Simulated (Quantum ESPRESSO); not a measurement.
## Phonon transport in AlP (F-43m) with pw.x and phono3py

How well does the lattice of AlP conduct heat, and how do the transport settings change the answer?

Calculated with Quantum ESPRESSO 7.5; DFT PBE, scalar-relativistic, plane waves, GBRV ultrasoft pseudopotentials.

The database entry behind the starting cell differs from later determinations by our own check (0.1 to 0.3 % short, probably kX units), so it need not match the best structure at ambient conditions.

### 1. Starting point

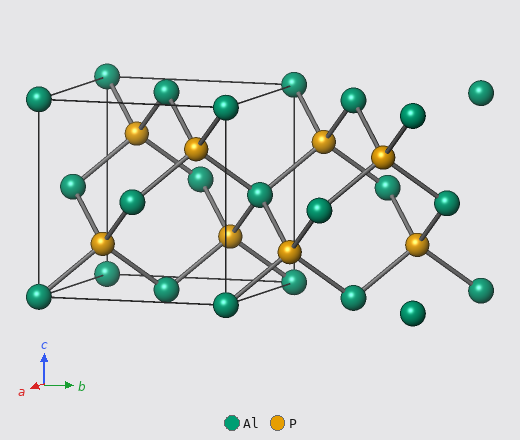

The cell as given, slightly off an axis (aluminium teal, phosphorus orange). 1×2×1 cells are drawn. This picture shows the conventional cell, with its axes. Bonds to atoms that aren't drawn are left out. Some periodic images of atoms are drawn too.

### 2. Probe on a coarse mesh

A cheap single point shows whether the cell is a metal or an insulator and how far it is from rest; that sets the k-mesh and the occupations of what follows.

probe.in reads:

```
&control
   calculation = 'scf'
   prefix = 'x'
   outdir = './tmp'
   pseudo_dir = './pseudo'
   tprnfor = .true.
   tstress = .true.
   verbosity = 'high'
/
&system
   ibrav = 0
   nat = 2
   ntyp = 2
   ecutwfc = 40.0
   ecutrho = 240.0
   occupations = 'smearing'
   smearing = 'gaussian'
   degauss = 0.01
/
&electrons
   conv_thr = 1.0d-07
   mixing_beta = 0.7
   electron_maxstep = 100
/
ATOMIC_SPECIES
 Al     26.9815  Al.upf
 P      30.9738  P.upf
CELL_PARAMETERS angstrom
     0.000000000    2.725500000    2.725500000
     2.725500000    0.000000000    2.725500000
     2.725500000    2.725500000    0.000000000
ATOMIC_POSITIONS crystal
 Al     0.000000000   0.000000000   0.000000000
 P      0.250000000   0.250000000   0.250000000
K_POINTS automatic
 6 6 6 0 0 0
```

Started as:

```sh
$ OMP_NUM_THREADS=1 mpirun -n 8 pw.x -nk 8 -in probe.in > probe.out
```

The log of the run:

```text
Program PWSCF v.7.5

     This program is part of the open-source Quantum ESPRESSO suite
     for quantum simulation of materials; please cite
         "P. Giannozzi et al., J. Phys.:Condens. Matter 21 395502 (2009);
         "P. Giannozzi et al., J. Phys.:Condens. Matter 29 465901 (2017);
         "P. Giannozzi et al., J. Chem. Phys. 152 154105 (2020);
     in publications or presentations arising from this work. More details at

     Message from routine setup:
     using ibrav=0 with symmetry is DISCOURAGED, use correct ibrav instead

     G-vector sticks info
     --------------------
     sticks:   dense  smooth     PW     G-vecs:    dense   smooth      PW
     Sum         871     583    187                17153     9377    1639

     Using Slab Decomposition

     bravais-lattice index     =            0
     lattice parameter (alat)  =       7.2838  a.u.
     unit-cell volume          =     273.2531 (a.u.)^3
     number of atoms/cell      =            2
     number of atomic types    =            2
     number of electrons       =         8.00
     number of Kohn-Sham states=            8
     kinetic-energy cutoff     =      40.0000  Ry
     charge density cutoff     =     240.0000  Ry
     scf convergence threshold =      1.0E-07
     mixing beta               =       0.7000
     number of iterations used =            8  plain     mixing
     Exchange-correlation=  SLA  PW   PBX  PBC
                           (   1   4   3   4   0   0   0)

     celldm(1)=   7.283834  celldm(2)=   0.000000  celldm(3)=   0.000000
     celldm(4)=   0.000000  celldm(5)=   0.000000  celldm(6)=   0.000000

     crystal axes: (cart. coord. in units of alat)
               a(1) = (   0.000000   0.707107   0.707107 )
               a(2) = (   0.707107   0.000000   0.707107 )
               a(3) = (   0.707107   0.707107   0.000000 )

     reciprocal axes: (cart. coord. in units 2 pi/alat)
               b(1) = ( -0.707107  0.707107  0.707107 )
               b(2) = (  0.707107 -0.707107  0.707107 )
               b(3) = (  0.707107  0.707107 -0.707107 )

     PseudoPot. # 1 for Al read from file:
     ./pseudo/Al.upf
     Pseudo is Ultrasoft + core correction, Zval =  3.0
     Using radial grid of  893 points,  3 beta functions with:
                l(1) =   0
                l(2) =   1
                l(3) =   2
     Q(r) pseudized with  8 coefficients,  rinner =    0.900   0.900   0.900
                                                       0.900   0.900

     PseudoPot. # 2 for P  read from file:
     ./pseudo/P.upf
     Pseudo is Ultrasoft + core correction, Zval =  5.0
     Using radial grid of  903 points,  6 beta functions with:
                l(1) =   0
                l(2) =   0
                l(3) =   1
                l(4) =   1
                l(5) =   2
                l(6) =   2
     Q(r) pseudized with  8 coefficients,  rinner =    1.300   1.300   1.300
                                                       1.300   1.300

     atomic species   valence    mass     pseudopotential
     Al                3.00    26.98150     Al( 1.00)
     P                 5.00    30.97380     P ( 1.00)

     24 Sym. Ops. (no inversion) found

                                    s                        frac. trans.

      isym =  1     identity

 cryst.   s( 1) = (     1          0          0      )
                  (     0          1          0      )
                  (     0          0          1      )

 cart.    s( 1) = (  1.0000000 -0.0000000  0.0000000 )
                  ( -0.0000000  1.0000000  0.0000000 )
                  ( -0.0000000  0.0000000  1.0000000 )

      isym =  2     180 deg rotation - cart. axis [0,0,1]

 cryst.   s( 2) = (     0          1         -1      )
                  (     1          0         -1      )
                  (     0          0         -1      )

 cart.    s( 2) = ( -1.0000000  0.0000000  0.0000000 )
                  (  0.0000000 -1.0000000  0.0000000 )
                  (  0.0000000 -0.0000000  1.0000000 )

      isym =  3     180 deg rotation - cart. axis [0,1,0]

 cryst.   s( 3) = (     0         -1          1      )
                  (     0         -1          0      )
                  (     1         -1          0      )

 cart.    s( 3) = ( -1.0000000 -0.0000000 -0.0000000 )
                  (  0.0000000  1.0000000 -0.0000000 )
                  (  0.0000000  0.0000000 -1.0000000 )

      isym =  4     180 deg rotation - cart. axis [1,0,0]

 cryst.   s( 4) = (    -1          0          0      )
                  (    -1          0          1      )
                  (    -1          1          0      )

 cart.    s( 4) = (  1.0000000  0.0000000 -0.0000000 )
                  ( -0.0000000 -1.0000000 -0.0000000 )
                  ( -0.0000000 -0.0000000 -1.0000000 )

      isym =  5     120 deg rotation - cart. axis [-1,-1,-1]

 cryst.   s( 5) = (     0          0          1      )
[...]
cart.    s( 5) = (  0.0000000  1.0000000 -0.0000000 )
[...]
isym =  6     120 deg rotation - cart. axis [-1,1,1]

 cryst.   s( 6) = (     1         -1          0      )
[...]
cart.    s( 6) = ( -0.0000000 -1.0000000 -0.0000000 )
[...]
isym =  7     120 deg rotation - cart. axis [1,1,-1]

 cryst.   s( 7) = (    -1          1          0      )
[...]
cart.    s( 7) = ( -0.0000000  1.0000000  0.0000000 )
[...]
isym =  8     120 deg rotation - cart. axis [1,-1,1]

 cryst.   s( 8) = (     0          0         -1      )
[...]
cart.    s( 8) = (  0.0000000 -1.0000000  0.0000000 )
[...]
isym =  9     120 deg rotation - cart. axis [1,1,1]

 cryst.   s( 9) = (     0          1          0      )
[...]
cart.    s( 9) = ( -0.0000000  0.0000000  1.0000000 )
[...]
isym = 10     120 deg rotation - cart. axis [-1,1,-1]

 cryst.   s(10) = (    -1          0          1      )
[...]
cart.    s(10) = (  0.0000000 -0.0000000  1.0000000 )
[...]
isym = 11     120 deg rotation - cart. axis [1,-1,-1]

 cryst.   s(11) = (     1          0         -1      )
[...]
cart.    s(11) = (  0.0000000  0.0000000 -1.0000000 )
[...]
isym = 12     120 deg rotation - cart. axis [-1,-1,1]

 cryst.   s(12) = (     0         -1          0      )
[...]
cart.    s(12) = ( -0.0000000 -0.0000000 -1.0000000 )
[...]
occupation numbers
     1.0000   1.0000   1.0000   1.0000   0.0000   0.0000   0.0000   0.0000

          k = 0.1179 0.1179-0.1179 (  1173 PWs)   bands (ev):

    -6.1875   3.1831   4.8194   4.8194   8.6880  10.0465  10.0465  10.7297

     occupation numbers
     1.0000   1.0000   1.0000   1.0000   0.0000   0.0000   0.0000   0.0000

          k = 0.2357 0.2357-0.2357 (  1167 PWs)   bands (ev):

    -5.3902   0.6971   4.4415   4.4415   8.1135  10.1032  10.1032  13.0088

     occupation numbers
     1.0000   1.0000   1.0000   1.0000   0.0000   0.0000   0.0000   0.0000

          k =-0.3536-0.3536 0.3536 (  1170 PWs)   bands (ev):

    -4.7948  -0.5084   4.2893   4.2893   7.8761   9.8759   9.8759  13.3478

     occupation numbers
     1.0000   1.0000   1.0000   1.0000   0.0000   0.0000   0.0000   0.0000

          k = 0.2357 0.0000-0.0000 (  1171 PWs)   bands (ev):

    -6.0844   3.3652   4.3091   4.3091   8.6395   9.7583  10.9178  10.9178

     occupation numbers
     1.0000   1.0000   1.0000   1.0000   0.0000   0.0000   0.0000   0.0000

          k = 0.3536 0.1179-0.1179 (  1164 PWs)   bands (ev):

    -5.4383   1.4398   3.7154   3.8750   8.4569  10.0214  10.8444  11.4764

     occupation numbers
     1.0000   1.0000   1.0000   1.0000   0.0000   0.0000   0.0000   0.0000

          k =-0.2357-0.4714 0.4714 (  1165 PWs)   bands (ev):

    -4.6742  -0.1499   3.0450   3.8486   8.3794  10.1477  10.9955  12.4698

     occupation numbers
     1.0000   1.0000   1.0000   1.0000   0.0000   0.0000   0.0000   0.0000

          k =-0.1179-0.3536 0.3536 (  1166 PWs)   bands (ev):

    -4.8894   0.2514   2.8167   4.2293   8.8016  10.1868  10.7072  12.7944

     occupation numbers
     1.0000   1.0000   1.0000   1.0000   0.0000   0.0000   0.0000   0.0000

          k = 0.0000-0.2357 0.2357 (  1175 PWs)   bands (ev):

[...]
occupation numbers
[...]
k = 0.4714 0.0000-0.0000 (  1174 PWs)   bands (ev):

[...]
occupation numbers
[...]
k =-0.1179-0.5893 0.5893 (  1169 PWs)   bands (ev):

[...]
occupation numbers
[...]
k =-0.0000-0.4714 0.4714 (  1141 PWs)   bands (ev):

[...]
occupation numbers
[...]
k =-0.7071 0.0000 0.0000 (  1162 PWs)   bands (ev):

    -4.1241  -0.2805   2.9333   2.9333   6.6358   7.5228  16.1326  16.1328

     occupation numbers
     1.0000   1.0000   1.0000   1.0000   0.0000   0.0000   0.0000   0.0000

          k =-0.2357-0.4714 0.7071 (  1173 PWs)   bands (ev):

    -4.7579   0.6141   2.3621   3.4539   8.9204   9.8952  10.5644  13.2822

     occupation numbers
     1.0000   1.0000   1.0000   1.0000   0.0000   0.0000   0.0000   0.0000

          k =-0.1179-0.3536 0.5893 (  1164 PWs)   bands (ev):

    -4.2900   0.0367   1.9072   3.0579   9.1177  10.0325  11.9458  12.7177

     occupation numbers
     1.0000   1.0000   1.0000   1.0000   0.0000   0.0000   0.0000   0.0000

          k =-0.7071 0.2357 0.0000 (  1166 PWs)   bands (ev):

    -4.0857  -0.0132   2.1274   2.3644   8.3838   9.3688  12.7228  13.0543

     occupation numbers
     1.0000   1.0000   1.0000   1.0000   0.0000   0.0000   0.0000   0.0000

     the Fermi energy is     6.0080 ev

!    total energy              =     -22.31649438 Ry
     estimated scf accuracy    <       0.00000002 Ry
     smearing contrib. (-TS)   =      -0.00000000 Ry
     internal energy E=F+TS    =     -22.31649438 Ry

     The total energy is F=E-TS. E is the sum of the following terms:
     one-electron contribution =       3.55729694 Ry
     hartree contribution      =       1.85060303 Ry
     xc contribution           =     -10.25568383 Ry
     ewald contribution        =     -17.46871052 Ry

     convergence has been achieved in   6 iterations

     Forces acting on atoms (cartesian axes, Ry/au):

     atom    1 type  1   force =    -0.00000000   -0.00000000    0.00000000
     atom    2 type  2   force =    -0.00000000   -0.00000000   -0.00000000
     The non-local contrib.  to forces
     atom    1 type  1   force =    -0.00000000    0.00000000   -0.00000000
     atom    2 type  2   force =    -0.00000000    0.00000000    0.00000000
     The ionic contribution  to forces
     atom    1 type  1   force =     0.00000000   -0.00000000   -0.00000000
     atom    2 type  2   force =    -0.00000000    0.00000000   -0.00000000
     The local contribution  to forces
     atom    1 type  1   force =    -0.00000000    0.00000000    0.00000000
     atom    2 type  2   force =     0.00000000    0.00000000    0.00000000
     The core correction contribution to forces
     atom    1 type  1   force =     0.00000000    0.00000000   -0.00000000
     atom    2 type  2   force =     0.00000000   -0.00000000    0.00000000
     The Hubbard contrib.    to forces
     atom    1 type  1   force =     0.00000000    0.00000000    0.00000000
     atom    2 type  2   force =     0.00000000    0.00000000    0.00000000
     The SCF correction term to forces
     atom    1 type  1   force =    -0.00000000   -0.00000000   -0.00000000
     atom    2 type  2   force =    -0.00000000    0.00000000   -0.00000000

     Total force =     0.000000     Total SCF correction =     0.000000

     Computing stress (Cartesian axis) and pressure

          total   stress  (Ry/bohr**3)                   (kbar)     P=       26.52
   0.00018026   0.00000000   0.00000000           26.52        0.00        0.00
   0.00000000   0.00018026   0.00000000            0.00       26.52        0.00
   0.00000000   0.00000000   0.00018026            0.00        0.00       26.52

     kinetic stress (kbar)   2417.49      0.00      0.00
                               -0.00   2417.49      0.00
                                0.00      0.00   2417.49

     local   stress (kbar)   -767.57     -0.00     -0.00
                               -0.00   -767.57      0.00
                               -0.00      0.00   -767.57

     nonloc. stress (kbar)   2190.16      0.00      0.00
                                0.00   2190.16     -0.00
                                0.00     -0.00   2190.16

     hartree stress (kbar)    332.09      0.00      0.00
                                0.00    332.09     -0.00
                                0.00     -0.00    332.09

     exc-cor stress (kbar)   1725.08      0.00      0.00
                                0.00   1725.08      0.00
                                0.00      0.00   1725.08

     corecor stress (kbar)  -2735.98     -0.00     -0.00
                               -0.00  -2735.98      0.00
                               -0.00      0.00  -2735.98

     ewald   stress (kbar)  -3134.74      0.00      0.00
                                0.00  -3134.74      0.00
                                0.00      0.00  -3134.74

     hubbard stress (kbar)      0.00      0.00      0.00
                                0.00      0.00      0.00
                                0.00      0.00      0.00

     DFT-D   stress (kbar)      0.00      0.00      0.00
[...]
XDM     stress (kbar)      0.00      0.00      0.00
[...]
dft-nl  stress (kbar)      0.00      0.00      0.00
                                0.00      0.00      0.00
                                0.00      0.00      0.00

     TS-vdW  stress (kbar)      0.00      0.00      0.00
                                0.00      0.00      0.00
                                0.00      0.00      0.00

     MDB     stress (kbar)      0.00      0.00      0.00
                                0.00      0.00      0.00
                                0.00      0.00      0.00

     3D-RISM stress (kbar)      0.00      0.00      0.00
                                0.00      0.00      0.00
                                0.00      0.00      0.00

     Writing all to output data dir ./tmp/x.save/ :
     XML data file, charge density, pseudopotentials, collected wavefunctions

   JOB DONE.
```

It took 2.1 s on 8 MPI ranks of Intel Xeon 6975P-C (Granite Rapids), shared host.

This step gave:

```yaml
volume_per_atom: 20.25 Å³
pressure: 2.652 GPa
gap_on_the_k_mesh: 1.569 eV
```

The start is under 2.7 GPa at this level and looks like an insulator or semiconductor on this mesh.

[end of part 1 of 5]

[Logs are printed without paths, hosts, clocks, repeated set-up lines and the standing remarks that a program may print on its own settings, such as how far it seeks lower states.]

[Hosts, paths, dates, database ids (printed as entryN), source tags and the programs' standing remarks are cut or masked in the printed files.]

[A step with changed settings may run another functional than the one named; its input shows which.]

[Of the runs on displaced cells, only some may be shown.]
